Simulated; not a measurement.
# GaN (F-43m): Zn_Ga, q = −1, part 2 of 2

Wanted: the geometry of Zn_Ga at charge −1 in GaN (F-43m), and the states that it brings. We take a cell of 54 host atoms with 1 Ga taken out and 1 Zn put in.

Plane-wave PAW DFT, r2SCAN; relaxation and single points of a defect supercell at fixed charge in a uniform background.

So far: Set-up; Relaxation, r2SCAN.

### Step 3. Single point on the relaxed structure

Level of this step: plane-wave PAW DFT, r2SCAN; single point of a charged defect supercell on the structure relaxed with r2SCAN; PAW set soft_1.

This run also reports how far each state near the gap is spread.

The input, qm1.point/input.yaml:

```yaml
crystal:
  checkpoint: "../qm1.relax.run"
  host: checkpoint
total_charge: -1
basis:
  ecutwfc: 500
  xc_grid: 2
hamiltonian:
  xc: r2scan
  pseudopotentials: { kind: paw, paw: { folder: soft_1 } }
kpoints:
  mp_grid: { grid: [2, 2, 2], shift: [0.5, 0.5, 0.5] }
scf:
  occupations: { method: fixed }
  max_iter: 80
output:
  forces: true
  eigenvalues: true
  charged_corrections:
    epsilon: 6.0
    static_epsilon: 10.56
    defect_position: [0.333333, 0.666667, 0.666667]
  eigenstates: { localisation: true }
  populations: true
  band_densities: [{ bands: [v1, v1] }, { bands: [c1, c1] }]
  write_density: true
  write_potential: true
  volumetric_format: npy
checkpoint:
  read: "../qm1.relax.run"
  write: "../qm1.point.run"
  compress: false
  write_wavefunctions: false
  write_every: 100000
```

Run with:

```bash
> dft run input.yaml --threads 4 --pin off --max-ram 15073MiB --backend cpu --events-out ev --progress --plain --runs-dir out
```

Numbers of over 12 decimals in the logs are rounded to 6 here.

Output:

```text
[...]
crystal.checkpoint: the structure is that of <dir>, a `relax` run, at its step 4: its result, under r2scan at a charge of -1 e; 54 atoms read, 0 with a starting moment; crystal.structure_sha256 for this input is
[...]
Crystal: 54 atoms, lattice volume = 614.353 Å³
Basis set: ecut = 500 eV, 15593 PW (Γ), exchange–correlation on 144×144×144 points (8 copies of the dense FFT grid, shifted against one another)
Bands: 297, of which v1, the nominal top of the filled ones, is band 243 counted from 1 (242 counted from 0)
Symmetry: 1 space group operations
[...]
k-points: 4 of 8 (time reversal used)
[...]
SCF iter   1: F=—  HF=-112285.494978 eV  |F-HF|=—  |Δ(HF+E_count)|=         —  Δρ=2.06e-6  dr2=1.94e-8  dr2_τ=6.29e-10  ethr=1.26e-11  ⟨swp⟩=3.0  Hψ=2931  notcnv=0
[...]
SCF iter   2: F=-112285.494978 eV  HF=-112285.494978 eV  |F-HF|=6.26e-10  |Δ(HF+E_count)|=  2.47e-10  Δρ=1.22e-6  dr2=7.41e-9  dr2_τ=1.25e-10  ethr=3.99e-12  ⟨swp⟩=7.0  Hψ=6283  notcnv=0
SCF 1 converged in 2 iterations: F = -112285.494978 eV  dr2 = 7.41e-9
[...]
SCF converged after 2 iterations
Free energy (F): -112285.494978 eV
[...]
Internal energy: -112285.494978 eV  (E = F + TS)
E sigma→0 (E₀):  -112285.494978 eV
Fermi energy:    9.585583 eV
[...]
--- Forces (eV/Å), atoms counted from 1 ---
  atom   1  Ga    -0.00126329     0.00208579     0.00063231
  atom   2  N      0.00089863    -0.00077155     0.00216718
  [... 15 atoms left out ...]
  atom  18  N      0.01301782    -0.01214583    -0.00907504
  [... 10 atoms left out ...]
  atom  29  Ga    -0.00012580     0.00360740     0.00007925
  atom  30  N     -0.01242376     0.01447152    -0.01329100
  [... 2 atoms left out ...]
  atom  33  Ga     0.00048576     0.00223407     0.00824953
  atom  34  N     -0.01231710    -0.00817730     0.01526542
  atom  35  Zn    -0.00366244    -0.01073422    -0.00950228
  atom  36  N      0.01355214     0.02002312     0.01876052
  [... 10 atoms left out ...]
  atom  47  Ga     0.00213309     0.00196198    -0.00957241
  [... 3 atoms left out ...]
  atom  51  Ga     0.00033131    -0.00530204    -0.00232425
  [... 1 atom left out ...]
  atom  53  Ga     0.01069315    -0.00219514    -0.00605477
  [... 1 atom left out ...]
  max |Σ_I F_I| component: 8.73e-3 eV/Å
--- Charged-cell corrections in eV (Makov–Payne, q = -1.000 e, ε = 6.000 of the electrons, 10.560 with the ions) ---
[...]
E_corr1          = +0.407697  (monopole, q²α_M/2εL)
  F Makov-Payne    = n/a  (the rows are of the electrons' constant alone; dft place-levels tells what screens the charge)
[...]
--- Band table (eV) ---
[...]
[... further k-points left out ...]
--- Löwdin populations: 54 sites ---
  site symbol       q [e]
     0     Ga     12.1786
     1      N      5.8148
  [... 15 atoms left out ...]
    17      N      5.9748
  [... 10 atoms left out ...]
    28     Ga     12.1939
    29      N      5.9749
  [... 2 atoms left out ...]
    32     Ga     12.1939
    33      N      5.9749
    34     Zn     10.4875
    35      N      5.9749
  [... 10 atoms left out ...]
    46     Ga     12.1939
  [... 3 atoms left out ...]
    50     Ga     12.1940
  [... 1 atom left out ...]
    52     Ga     12.1940
  [... 1 atom left out ...]
  spilling = 0.001995 (of n_electrons = 486.000000)
--- Band densities, each state counted as filled ---
  window                                       electrons  max residual (eV)  cut levels
  bands: [v1, v1]                               2.000000             1.1e-9           1
  bands: [c1, c1]                               2.000000             1.8e-5           0
```

It took 58 s on 4 threads of Arm Neoverse V1, shared host; peak memory 4.3 GiB.

States next to the filling edge at the first k-point, on the run's own zero (eigenstates.tsv). The participation number counts the atoms that a state is spread over, of 54; bands count from 0.

```tsv
spin	band	energy (eV)	occupation	participation	largest share on	share
both	237	8.764	2.00	28.3	N36	0.07
both	238	9.025	2.00	27.9	N30	0.07
both	239	9.025	2.00	27.9	N18	0.08
both	240	9.095	2.00	7.5	N36	0.31
both	241	9.585	2.00	13.3	N34	0.16
both	242	9.586	2.00	13.2	N18	0.20
both	243	12.242	0.00	52.9	N2	0.02
both	244	13.999	0.00	52.8	Ga37	0.03
both	245	14.045	0.00	50.0	Ga11	0.03
both	246	14.046	0.00	50.0	Ga3	0.03
both	247	14.049	0.00	48.8	Ga19	0.03
```

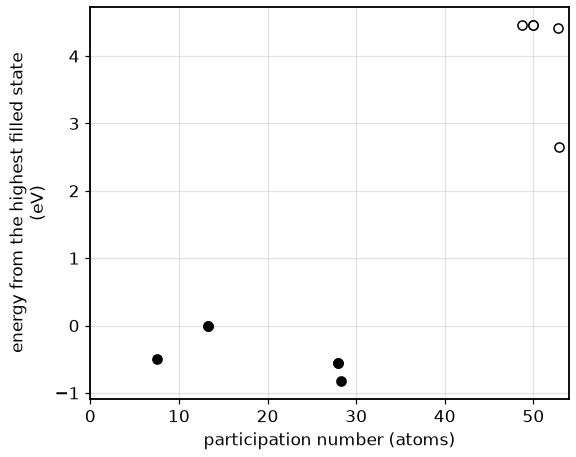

States next to the filling edge at the first k-point: energy against spread. Filled marks are occupied, open marks empty.

Under r2SCAN at the first k-point of a 2×2×2 shifted mesh, the highest filled state is spread over 13 of 54 atoms, and the lowest empty one, 2.66 eV above it, is spread over 53 of 54 atoms.

Löwdin populations of the atoms near the centre, and their excess over far atoms of the same element, which can also hold differences between inequivalent host sites (the log counts sites from 0):

```tsv
atom	distance from the centre (Å)	electrons	excess
Zn35	0.01	10.488	-
N30	2.00	5.975	0.156
N34	2.00	5.975	0.156
N36	2.01	5.975	0.156
N18	2.02	5.975	0.156
Ga47	3.15	12.194	0.015
Ga51	3.16	12.194	0.015
Ga53	3.16	12.194	0.015
```

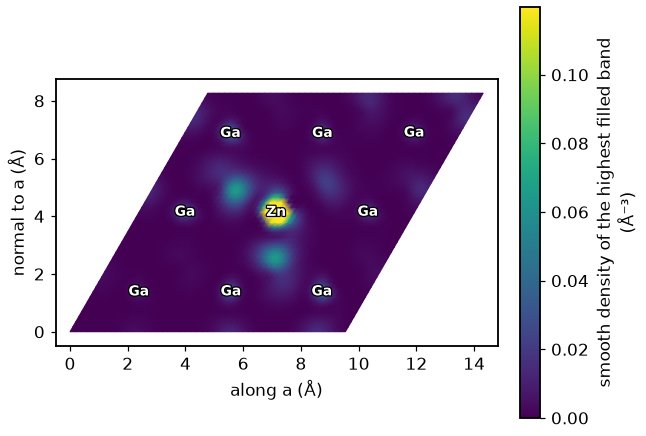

Smooth density of the highest filled band in the ac plane at fractional y = 0.667, through the centre, with atoms of Ga and Zn within 0.45 Å of it.

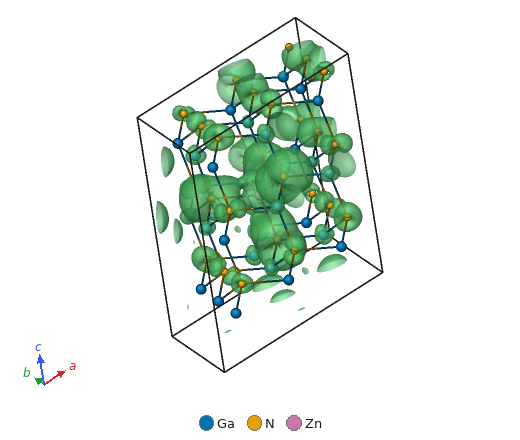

Surface of smooth density of the highest filled band = 0.0093 Å⁻³, which holds about 70 % of the integral of its size.

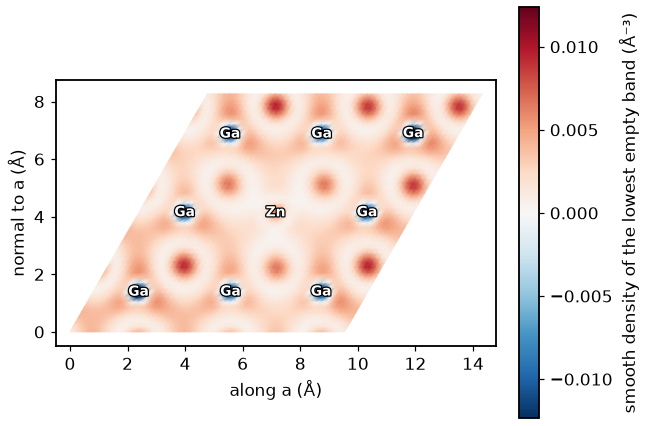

Smooth density of the lowest empty band in the ac plane at fractional y = 0.667, through the centre, with atoms of Ga and Zn within 0.45 Å of it.

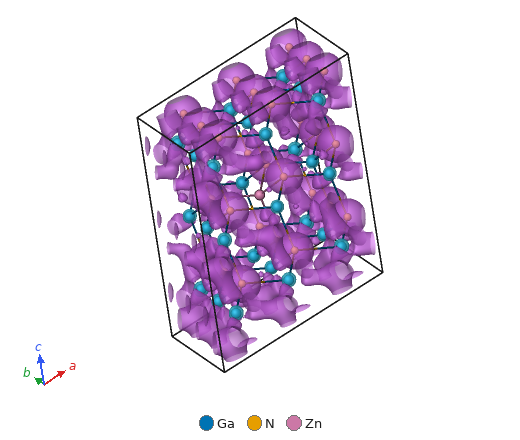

Surfaces of smooth density of the lowest empty band = ±0.0046 Å⁻³, which hold about 50 % of the integral of its size. The two colours are the two signs.

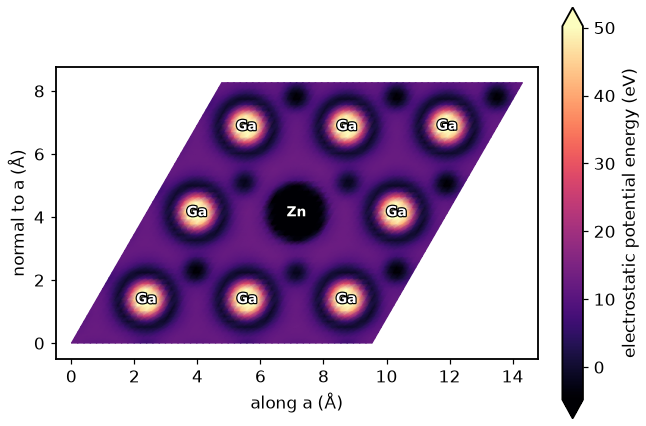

Electrostatic potential energy in the ac plane at fractional y = 0.667, through the centre, with atoms of Ga and Zn within 0.45 Å of it. With pseudopotentials it is smooth inside the atoms' cores, unlike the true potential.

From the caveats of place-levels on the r2SCAN run of this state at a 2×2×2 shifted mesh, each cut to its opening words:

- charge −1: it parts from the run at its places by a charge that spreads by about 1.9 Å along one vector (1.3 Å or more is wide), by its potential at epsilon 6, taken for [...]
- charge −1: its alignment with the host at atomic sites is doubtful: the mean over the far sites moves by +0.1319 eV from their farther parts to their nearer, more than [...]

### Step 4. Results

| Quantity | Value |
| --- | --- |
| charge | −1 |
| total moment | none, the run has no spin polarisation |
| energy gained in the first finished relaxation of this state as set up | 1.50 eV, from the randomly displaced start |
| largest displacement from the ideal sites | 0.06 Å |
| neighbours of Zn35 | N 2.01, N 2.01, N 2.01, N 2.01, Ga 3.17, Ga 3.17, Ga 3.17, Ga 3.17, Ga 3.17, Ga 3.17, Ga 3.17, Ga 3.17, Ga 3.17, Ga 3.17 Å |
| move of Zn35 off its site | 0.00 Å |
| highest filled state at the first k-point | spread over 13 of 54 atoms |
| lowest empty state at the first k-point | 2.66 eV above it, spread over 53 of 54 atoms |

In words: At charge −1 the cell relaxes by 1.50 eV from its start (a figure that depends in part on that start) in its first finished relaxation; after the last one (r2SCAN) atoms stand up to 0.06 Å from the ideal sites; at the first k-point the highest filled state is spread over 13 of 54 atoms and the lowest empty one lies 2.66 eV above it. place-levels (r2SCAN) holds charge −1 at 0 μB, and puts (0/−1) at 0.28 eV above the valence top, with a gap of 2.17 eV. The energy fell by 1.505 eV from the randomly displaced start; against the sites as typed, N36 ends farthest off, by 0.06 Å, once the mean shift is taken out. Against a neutral run at the same places, place-levels reads the difference in charge as wide (1.94 Å where it is widest against the cell, wide from 1.35 Å); the carrier so read can be that of either run. What this leaves open: r2SCAN makes the gap too small and tends to spread out bound carriers.

[Logs are printed without paths, hosts, clocks, repeated set-up lines and the standing remarks that a program may print on its own settings, such as how far it seeks lower states.]

[Hosts, paths, dates, database ids (printed as entryN), source tags and the programs' standing remarks are cut or masked in the printed files.]

[A defect's name tells the site on which it was built; relaxed atoms can leave that site.]

[For some hosts the program warned that the k-mesh of the response run may be too coarse for force constants and the static dielectric constant; such warnings are not shown here.]
